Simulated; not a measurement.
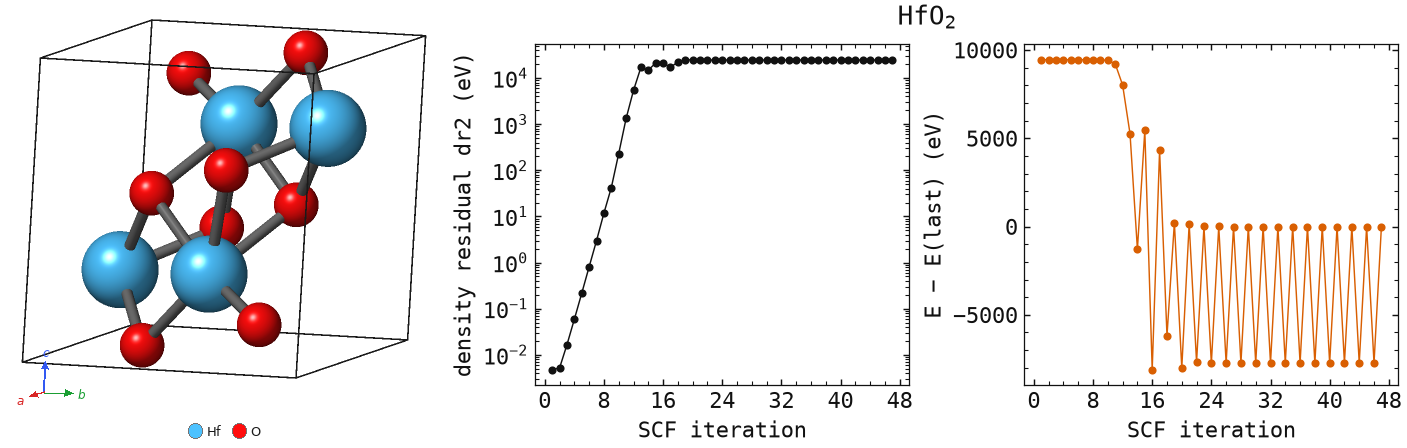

Beside the plot: the structure in its conventional cell.

The plot shows the SCF iterations of a calculation: density residual dr2, Harris–Foulkes energy less its last value. The starting density is a sum of atomic densities corrected by a trained network.

Program: an electronic-structure code.

```
crystal:
  lattice:
    - [5.1501, 0.0, 0.0]
    - [0.0, 5.1852, 0.0]
    - [-0.83085, 0.0, 5.27679]
  atoms:
    - { symbol: Hf, position: [0.28, 0.0492, 0.217] }
    - { symbol: Hf, position: [0.72, 0.5492, 0.283] }
    - { symbol: Hf, position: [0.72, 0.9508, 0.783] }
    - { symbol: Hf, position: [0.28, 0.4508, 0.717] }
    - { symbol: O, position: [0.0693, 0.3265, 0.3429] }
    - { symbol: O, position: [0.9307, 0.8265, 0.1571] }
    - { symbol: O, position: [0.9307, 0.6735, 0.6571] }
    - { symbol: O, position: [0.0693, 0.1735, 0.8429] }
    - { symbol: O, position: [0.4607, 0.7489, 0.4888] }
    - { symbol: O, position: [0.5393, 0.2489, 0.0112] }
    - { symbol: O, position: [0.5393, 0.2511, 0.5112] }
    - { symbol: O, position: [0.4607, 0.7511, 0.9888] }
hamiltonian:
  xc: pbe
  pseudopotentials: { kind: paw }
basis:
  ecutwfc: 420
kpoints:
  mp_grid: { grid: [4, 4, 4] }
scf:
  occupations: { method: fermi_dirac, width: 0.02 }
  lower_state_search: "off"
  algorithm: density_mixing
  max_iter: 50
  mixing: { algorithm: anderson, ndim: 1, beta: 0.7, preconditioner: none }
output:
  forces: true
  stress: true
```

Launched with:
```bash
dft run input.yaml --threads 2 --pin off --max-ram 5120MiB --backend cpu --events-out ev --progress --plain --runs-dir out
```

Question: How did this run end?

Answer: It was still iterating, at step 47, when the time limit ended it. The residual first climbs from 5 × 10⁻³. In the end the energy jumps back and forth between two values on alternate steps while the residual stays near 2.5 × 10⁴, so the iteration is locked in a two-step cycle.

Time and hardware: the run behind this (12 atoms in its input) was stopped at its time limit after 11 min of wall time on 2 threads of Arm Neoverse V1, with a peak memory of 0.57 GiB. The host was shared with other jobs. The program was a development build.
